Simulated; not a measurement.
**Ga$_{27}$P$_{27}$H: single-point calculation (part 1 of 2)**

- system: Ga$_{27}$P$_{27}$H (defect cell, 55 atoms in the cell)
- method: DFT PBE, scalar-relativistic, plane waves, PAW, spin-polarised

The structure derives from an entry of the Crystallography Open Database.

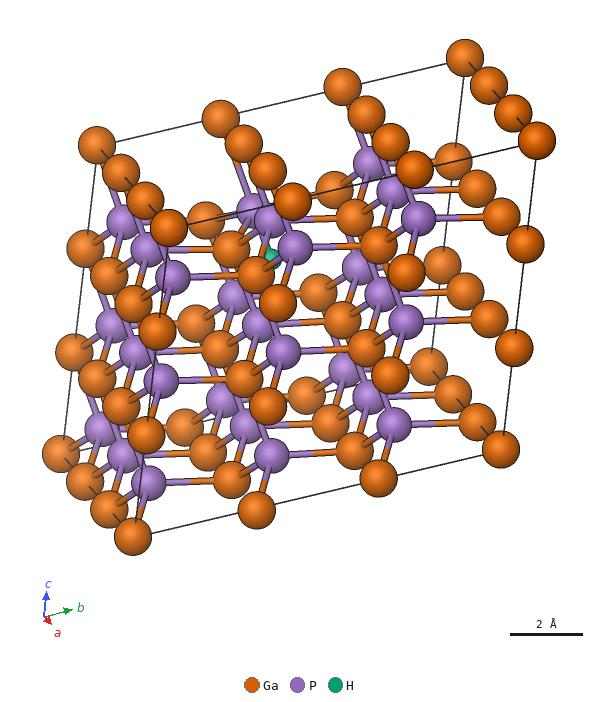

Figure 1. The structure as given in the input (ball-and-stick view of the cell of the calculation, seen slightly off an axis).

The input
```yaml
crystal:
  lattice:
    - [0.0, 8.17575, 8.17575]
    - [8.17575, 0.0, 8.17575]
    - [8.17575, 8.17575, 0.0]
  atoms:
    - { symbol: Ga, position: [-0.0009046767, -0.0026206016, 0.0036783803] }
    - { symbol: Ga, position: [0.0002903669, 0.0012482311, 0.3314759051] }
    - { symbol: Ga, position: [-0.0004651567, -0.0012248659, 0.6679788801] }
    - { symbol: Ga, position: [0.0022667254, 0.3340416855, -0.0052838818], spin: 0.11 }
    - { symbol: Ga, position: [0.0002154126, 0.3321287173, 0.3315399885] }
    - { symbol: Ga, position: [-0.0046538407, 0.3272601252, 0.665652716], spin: 0.2 }
    - { symbol: Ga, position: [-0.0008737753, 0.6649640261, 0.0036331054] }
    - { symbol: Ga, position: [-0.0005048418, 0.6639962881, 0.3376182576] }
    - { symbol: Ga, position: [-0.0044632109, 0.6767907126, 0.665445472] }
    - { symbol: Ga, position: [0.3331533641, -0.0026121914, 0.0036709765] }
    - { symbol: Ga, position: [0.3324373867, -0.0018747672, 0.3365409374] }
    - { symbol: Ga, position: [0.333007363, -0.0020908153, 0.6693938747] }
    - { symbol: Ga, position: [0.3330693613, 0.3310232796, 0.0037322594] }
    - { symbol: Ga, position: [0.3320767182, 0.3314310149, 0.3377203944] }
    - { symbol: Ga, position: [0.3450114981, 0.3272774166, 0.6656537949], spin: 0.2 }
    - { symbol: Ga, position: [0.3325256191, 0.6644683636, 0.0037887873] }
    - { symbol: Ga, position: [0.3321922637, 0.6639946459, 0.3376129892] }
    - { symbol: Ga, position: [0.3330417494, 0.6649514862, 0.6693811089] }
    - { symbol: Ga, position: [0.6662399331, -0.0018415557, 0.0026731123] }
    - { symbol: Ga, position: [0.6662035459, -0.001873241, 0.3365416836] }
    - { symbol: Ga, position: [0.6670230345, -0.0012239348, 0.6679780392] }
    - { symbol: Ga, position: [0.6654669612, 0.3310229241, 0.0037385655] }
    - { symbol: Ga, position: [0.6694122739, 0.3321346812, 0.3315350783] }
    - { symbol: Ga, position: [0.6669301548, 0.3314267763, 0.6680192506] }
    - { symbol: Ga, position: [0.6655792026, 0.6649669573, 0.0036334841] }
    - { symbol: Ga, position: [0.6662106875, 0.6643697175, 0.3365106961] }
    - { symbol: Ga, position: [0.6659373034, 0.66495029, 0.6693806889] }
    - { symbol: P, position: [0.0834911612, 0.0849391543, 0.0813851104] }
    - { symbol: P, position: [0.0826345742, 0.0825819417, 0.4173457678] }
    - { symbol: P, position: [0.0827169637, 0.0790415706, 0.753879925] }
    - { symbol: P, position: [0.0834135615, 0.4153028832, 0.0814272981] }
    - { symbol: P, position: [0.0826737989, 0.4145734234, 0.4159686295] }
    - { symbol: P, position: [0.1021666392, 0.433937784, 0.6949770975], spin: 0.2 }
    - { symbol: P, position: [0.0826095864, 0.7474691803, 0.0875619222] }
    - { symbol: P, position: [0.082777209, 0.7519614446, 0.4157880803] }
    - { symbol: P, position: [0.0827524356, 0.7494300104, 0.7538265883] }
    - { symbol: P, position: [0.4163652835, 0.081187165, 0.0864996837] }
    - { symbol: P, position: [0.4160878278, 0.0812868316, 0.4198498913] }
    - { symbol: P, position: [0.4176733937, 0.0790526704, 0.7538720447] }
    - { symbol: P, position: [0.4155443642, 0.414548942, 0.087651225] }
    - { symbol: P, position: [0.4200869709, 0.4145690344, 0.4159744896] }
    - { symbol: P, position: [0.4175807064, 0.4146546322, 0.7539279274] }
    - { symbol: P, position: [0.4156625677, 0.747480787, 0.0875552352] }
    - { symbol: P, position: [0.4161031156, 0.7480125289, 0.4198266523] }
    - { symbol: P, position: [0.4159087661, 0.7478877377, 0.7536096734] }
    - { symbol: P, position: [0.7492553423, 0.081187222, 0.0865023222] }
    - { symbol: P, position: [0.7507408381, 0.0825881631, 0.4173451612] }
    - { symbol: P, position: [0.7497103178, 0.0815946881, 0.752297379] }
    - { symbol: P, position: [0.7531562749, 0.4153061945, 0.0814219175] }
    - { symbol: P, position: [0.750675915, 0.4145613598, 0.4173847177] }
    - { symbol: P, position: [0.7471344272, 0.4146558165, 0.7539365431] }
    - { symbol: P, position: [0.7492859711, 0.74827507, 0.0864578635] }
    - { symbol: P, position: [0.7493554705, 0.7480160049, 0.4198269098] }
    - { symbol: P, position: [0.7472995181, 0.749427162, 0.7538294804] }
    - { symbol: H, position: [0.1546860733, 0.486259728, 0.5376352791], spin: 0.2 }
magnetization:
  spin_polarized: true
basis:
  ecutwfc: 420
  fft_grid_basis: typed
kpoints:
  mp_grid: { grid: [1, 1, 1] }
hamiltonian:
  xc: pbe
  pseudopotentials: { kind: paw }
scf:
  occupations: { method: gaussian, width: 0.05 }
output:
  forces: true
  stress: false
  eigenvalues: true
  bader: true
  write_density: true
  volumetric_format: npy
  populations: true
```

Machine: 8 threads of Arm Neoverse V2, 24 GiB of memory available, shared host.

Launched with:
```bash
dft run input.yaml --threads 8 --pin off --max-ram 16384MiB --backend cpu --events-out ev --progress --plain --runs-dir out
```

Output
```
Engine: dft, aarch64-unknown-linux-gnu
Pseudopotentials: kind: paw
Pseudopotential: Ga, paw, valence charge 13, recommended cutoff 420 eV (normal), Ga.paw
Pseudopotential: P, paw, valence charge 5, recommended cutoff 420 eV (normal), P.paw
Pseudopotential: H, paw, valence charge 1, recommended cutoff 420 eV (normal), H.paw
Functional definition: PBE
  parameter kappa = 0.804
  parameter beta = 0.06672455060314922
  exchange = pbe_x(kappa = kappa, mu = beta*pi^2/3)
  correlation = pbe_c(beta = beta)
Crystal: 55 atoms, lattice volume = 1092.981 Å³
Basis set: ecut = 420 eV, 21331 PW (Γ), exchange–correlation on 160×160×160 points (8 copies of the dense FFT grid, shifted against one another)
Bands: 299, of which v1, the nominal top of the filled ones, is band 244 counted from 1 (243 counted from 0)
Symmetry: 1 space group operations
Space group: P1 (ITA 1), of the structure as read, at distance tolerance 1.0e-4 Å
Magnetic group: BNS 1.1 (UNI 1), of the structure as read, at distance tolerance 1.0e-4 Å
k-points: 1
Non-local potential: Ga, projectors of the file, l = 0: 2, l = 1: 2, l = 2: 3, l = 3: 1
Non-local potential: P, projectors of the file, l = 0: 2, l = 1: 2, l = 2: 2
Non-local potential: H, projectors of the file, l = 0: 2, l = 1: 1
PAW form: soft (Blöchl's): semilocal exchange-correlation on the pseudo side does not see the compensation charge
PAW one-centre angular grid: Ga, 590 points (default); XC on 64 Gauss nodes
PAW one-centre angular grid: P, 110 points (default); XC on 64 Gauss nodes
PAW one-centre angular grid: H, 110 points (default); XC on 64 Gauss nodes
Initial density: superposition of atomic densities (chi_scale 0.1, normalization cell)
Starting moments: Σ|m| = 0.91 μB on 5 of 55 sites
Initial wavefunctions: pseudopotential atomic-orbital guess
Functional: x = pbe(κ = 0.804, μ = 0.2195149727645171), c = pbe(β = 0.06672455060314922)
SCF iter   1: F=—  HF=-122577.815584 eV  |F-HF|=—  |Δ(HF+E_count)|=         —  Δρ=2.59e-2 (↑2.56e-2 ↓2.59e-2)  dr2=3.41e1  dr2_m=2.12e-1  M=0.854 μB ∫|m|=0.892 μB  β_m=0.30  ethr=3.10e-3  ⟨swp⟩=7.0  Hψ=2443  notcnv=0
preconditioner: auto → Resta (q_TF=auto, 2.384 Å⁻¹)  ε∞=4.6  [insulator: Δε(μ)=0.103 eV  Ē_g=13.143 eV  σ=0.050 eV  W_gap=0.85  n_scr=258 (ndim 8)  ℏωp=24.8 eV  f_vac=0.000  D(μ)=7.84/eV (n_scr^D=26)  ε∞_Penn≈4.6]
spin=Collinear: Resta preconditioning applied to the charge; magnetization (m = ρ↑ − ρ↓) channel mixes plain (no charge-response kernel on spin).
SCF iter   2: F=—  HF=-122572.170417 eV  |F-HF|=—  |Δ(HF+E_count)|=    5.65e0  Δρ=1.88e-2 (↑1.85e-2 ↓1.88e-2)  dr2=1.59e1  dr2_m=1.13e-1  M=0.977 μB ∫|m|=1.021 μB  β_m=0.30  ethr=3.10e-3  ⟨swp⟩=3.0  Hψ=915  notcnv=0  defer=82
SCF iter   3: F=—  HF=-122568.692158 eV  |F-HF|=—  |Δ(HF+E_count)|=    3.48e0  Δρ=6.04e-3 (↑5.73e-3 ↓6.04e-3)  dr2=1.20e0  dr2_m=5.86e-2  M=0.995 μB ∫|m|=1.050 μB  β_m=0.30  ethr=3.10e-3  ⟨swp⟩=3.0  Hψ=782  notcnv=0  defer=82
SCF iter   4: F=—  HF=-122568.712276 eV  |F-HF|=—  |Δ(HF+E_count)|=   2.01e-2  Δρ=2.86e-3 (↑2.86e-3 ↓2.49e-3)  dr2=1.83e-1  dr2_m=3.06e-2  M=0.999 μB ∫|m|=1.070 μB  β_m=0.30  ethr=2.46e-4  ⟨swp⟩=4.0  Hψ=1237  notcnv=0  defer=80
SCF iter   5: F=—  HF=-122568.760925 eV  |F-HF|=—  |Δ(HF+E_count)|=   4.86e-2  Δρ=1.70e-3 (↑1.70e-3 ↓1.51e-3)  dr2=3.62e-2  dr2_m=1.60e-2  M=1.000 μB ∫|m|=1.085 μB  β_m=0.30  ethr=3.76e-5  ⟨swp⟩=2.5  Hψ=904  notcnv=0  defer=80
SCF iter   6: F=—  HF=-122568.791286 eV  |F-HF|=—  |Δ(HF+E_count)|=   3.04e-2  Δρ=1.12e-3 (↑1.10e-3 ↓1.12e-3)  dr2=1.45e-2  dr2_m=8.43e-3  M=1.000 μB ∫|m|=1.097 μB  β_m=0.30  ethr=7.42e-6  ⟨swp⟩=2.0  Hψ=1005  notcnv=0  defer=80
SCF iter   7: F=—  HF=-122568.812233 eV  |F-HF|=—  |Δ(HF+E_count)|=   2.09e-2  Δρ=6.91e-4 (↑6.91e-4 ↓6.59e-4)  dr2=5.88e-4  dr2_m=4.44e-3  M=1.000 μB ∫|m|=1.106 μB  β_m=0.30  ethr=2.97e-6  ⟨swp⟩=3.5  Hψ=1208  notcnv=0  defer=80
Mixer restart at iter 7: flushing history
spin-set hold released at iteration 7 (site moments contracting): the magnetisation degrees of freedom join the quasi-Newton model from the next iteration; the mixer history was flushed
SCF iter   8: F=—  HF=-122568.814285 eV  |F-HF|=—  |Δ(HF+E_count)|=   2.05e-3  Δρ=5.10e-4 (↑5.10e-4 ↓4.80e-4)  dr2=3.00e-4  dr2_m=2.37e-3  M=1.000 μB ∫|m|=1.114 μB  β_m=0.65  ethr=1.21e-7  ⟨swp⟩=3.5  Hψ=1036  notcnv=0  defer=80
SCF iter   9: F=—  HF=-122568.817445 eV  |F-HF|=—  |Δ(HF+E_count)|=   3.16e-3  Δρ=6.10e-5 (↑5.25e-5 ↓6.10e-5)  dr2=4.29e-5  dr2_m=2.20e-5  M=1.000 μB ∫|m|=1.139 μB  β_m=0.59  ethr=6.15e-8  ⟨swp⟩=3.5  Hψ=1216  notcnv=0  defer=80
SCF iter  10: F=—  HF=-122568.818046 eV  |F-HF|=—  |Δ(HF+E_count)|=   6.01e-4  Δρ=3.03e-5 (↑2.57e-5 ↓3.03e-5)  dr2=1.01e-5  dr2_m=5.99e-6  M=1.000 μB ∫|m|=1.141 μB  β_m=0.73  ethr=8.81e-9  ⟨swp⟩=2.5  Hψ=1089  notcnv=0  defer=80
SCF iter  11: F=—  HF=-122568.818074 eV  |F-HF|=—  |Δ(HF+E_count)|=   2.87e-5  Δρ=9.05e-6 (↑8.58e-6 ↓9.05e-6)  dr2=2.63e-6  dr2_m=4.68e-7  M=1.000 μB ∫|m|=1.143 μB  β_m=0.84  ethr=2.08e-9  ⟨swp⟩=3.0  Hψ=1142  notcnv=0  defer=80
SCF iter  12: F=—  HF=-122568.818079 eV  |F-HF|=—  |Δ(HF+E_count)|=   4.55e-6  Δρ=1.57e-6 (↑1.55e-6 ↓1.57e-6)  dr2=1.56e-7  dr2_m=3.39e-9  M=1.000 μB ∫|m|=1.143 μB  β_m=0.92  ethr=5.40e-10  ⟨swp⟩=2.5  Hψ=752  notcnv=0  defer=80
SCF iter  13: F=—  HF=-122568.818079 eV  |F-HF|=—  |Δ(HF+E_count)|=   2.74e-7  Δρ=6.18e-7 (↑5.55e-7 ↓6.18e-7)  dr2=1.51e-8  dr2_m=8.12e-10  M=1.000 μB ∫|m|=1.143 μB  β_m=0.96  ethr=2.05e-11  ⟨swp⟩=14.5  Hψ=2744  notcnv=0
SCF iter  14: F=-122568.818079 eV  HF=-122568.818079 eV  |F-HF|=7.22e-9  |Δ(HF+E_count)|=   2.72e-8  Δρ=3.06e-7 (↑3.06e-7 ↓2.88e-7)  dr2=2.97e-9  dr2_m=2.94e-11  M=1.000 μB ∫|m|=1.143 μB  ethr=3.10e-12  ⟨swp⟩=3.0  Hψ=1570  notcnv=0
SCF 1 converged in 14 iterations: F = -122568.818079 eV  dr2 = 2.97e-9
  greatest PAW one-centre occupation: 0.994 electrons in one spin orbital (limit 2), on the Ga atom at site 3 (counted from 0), in its partial waves of l = 2
```

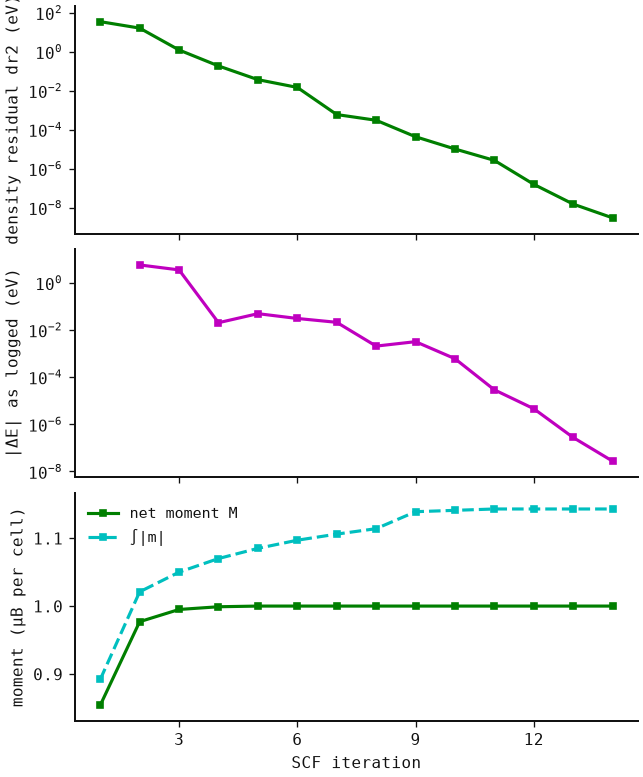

Figure 2. Convergence of the self-consistent field: density residual dr2, size of the energy change and magnetic moment against the SCF iteration. The residual falls at every step. The net moment goes from 0.9 to 1.0 μB per cell.

```
SCF converged after 14 iterations
Magnetization: 1.0000 μB (244.0000 up, 243.0000 down)
Absolute magnetization: 1.1363 μB (∫|ρ↑−ρ↓|, with the PAW one-centre terms)
Spin contamination: 0.0024 ħ² per cell (⟨S²⟩ above its minimum at these occupations)
Per-site moments (μB) at R_I (Å): [(-0.00034662036869522904, 0.9725370007360342), (0.01129317578561625, 0.9707915815764561), (0.00040266454560296825, 0.9710966249078873), (0.10656473546762302, 0.970177218165787), (0.011327312249697614, 0.9709688728816361), (0.00522686353489423, 0.9675130277002927), (-0.0003463686401495744, 0.9725263953456702), (0.0008753338862360045, 0.9715668015079959), (0.005211028914008551, 0.9675916292924808), (-0.00034672326277409427, 0.972535638372918), (-5.239701946975663e-5, 0.9728413022071468), (-4.898507192093985e-6, 0.9717804969432297), (-0.0003463999839369351, 0.9725170852058509), (0.0008794271505104027, 0.971507297240717), (0.005231074372948896, 0.9675411680803944), (-9.860433009166786e-5, 0.9732300826001752), (0.000875209534568553, 0.9715588835297084), (-5.0485123429672465e-6, 0.971821480037292), (8.394069072636238e-5, 0.9730655067424034), (-5.2380395283778674e-5, 0.9728388606673498), (0.0004026756840281483, 0.9711115763744962), (-0.0003465420087942065, 0.9725188432109474), (0.011327286696836341, 0.9709441327208872), (0.00040373689105256303, 0.9711176986189967), (-0.0003465589996567136, 0.9725252509548573), (-5.349894196575581e-5, 0.9728600057514368), (-5.030611239155473e-6, 0.9718187841253003), (0.026693446500944143, 0.970177218165787), (0.00316345109996497, 0.9718549703187886), (0.0009146179621829638, 0.9675239883609349), (0.02666179069887463, 0.9702445661821029), (0.030068436113625654, 0.9709688728816361), (0.011172425102849331, 0.6127244990398499), (0.0049495685525151, 0.9732122409837485), (0.030007207959335026, 0.9707915815764561), (0.0009109439107326214, 0.9675916292924808), (-0.00011382145226041988, 0.9729207393575866), (-2.5540149230992106e-5, 0.9717804969432297), (0.00091506019783571, 0.9675411680803944), (0.004974997348808042, 0.9732449092536137), (0.030068230209499967, 0.9709441327208872), (0.0009173930874085674, 0.9675412874115047), (0.0049479997031730725, 0.9731998260134156), (-2.835783875400199e-5, 0.971821480037292), (0.0015280672169453871, 0.9736462214181306), (-0.00011399156522439503, 0.9729192450017897), (0.0031623357785904404, 0.9718540551886109), (0.000613650873637133, 0.9728822544793002), (0.026672793207265975, 0.9702102927540422), (0.0031834003524502477, 0.9718290363141501), (0.000916505038357142, 0.9675130277002927), (-0.00011457422446723173, 0.9729323166633708), (-2.820000408960884e-5, 0.9718187841253003), (0.0009105403593431962, 0.9675969298220592), (0.04047745302432148, 0.6127244990398499)]
Free energy (F): -122568.818079 eV
Harris-Foulkes:  -122568.818079 eV  (|F-HF|=7.22e-9)
Internal energy: -122568.818079 eV  (E = F + TS)
E sigma→0 (E₀):  -122568.818079 eV
Fermi energy:    7.958064 eV
--- Per-component energies (eV) ---
  E_band       = -1530.888737
  E_kinetic    = 5083.676130
  E_local      = -59437.147918  (includes V_loc(G=0)·N_el)
  E_nonlocal   = 12405.225416
  E_hartree    = 27499.842941
  E_xc         = -3544.649823
  E_vxc        = -3232.094597  (∫ρ·V_xc dr)
  E_paw        = -69098.079249  (= ΣΔE_a)
  E_vpaw       = -11350.228123  (= ΣTr[D̂ρ^β])
  E_aug_tail   = -0.004047  (compensation charges beyond the density's cutoff)
  E_ewald      = -35477.681528
  E_smearing   = -0.000000  (= −TS)
  E_closure    = 0.000000  (closes the sum)
  Σ components = -122568.818079   (vs F -122568.818079, Δ=0.00e0)
```

Time and hardware: the run behind this (55 atoms in its input) needed 1.7 min of wall time on 8 threads of Arm Neoverse V2. The machine was shared, and the program was a development build.
